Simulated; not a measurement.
# NaPt₃O₄: crystal structure

NaPt₃O₄ in the cubic space group Pm3̄n, a = 5.680 Å. This is the relaxed structure, by PBEsol.

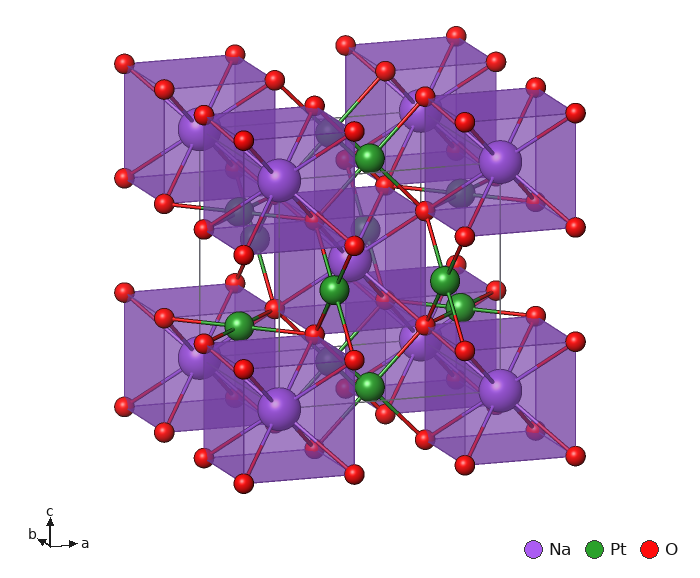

The Na atoms sit inside the shaded polyhedra. The frame is the conventional cell. Atoms beyond the cell are drawn where they complete the neighbours of those inside.

Around each Na lie eight O, at the corners of a regular cube, 2.46 Å away. Around each Pt lie four O, in a flat square, 2.01 Å away. The NaO₈ cubes share corners with one another. Each O is bound to two Na and three Pt. Taken together, the bonds run through the whole crystal in three dimensions.

The conventional cell holds 2 formula units in 183.2 Å³, which makes a density of 12.18 g/cm³. Whether NaPt₃O₄ takes this structure at room conditions isn't tested here.

The run (cell relaxation, PBEsol, NaPt3O4, 16 atoms, k-mesh 7×7×7, cutoff 420 eV) took 30 s on 4 threads of Arm Neoverse V1, shared host.
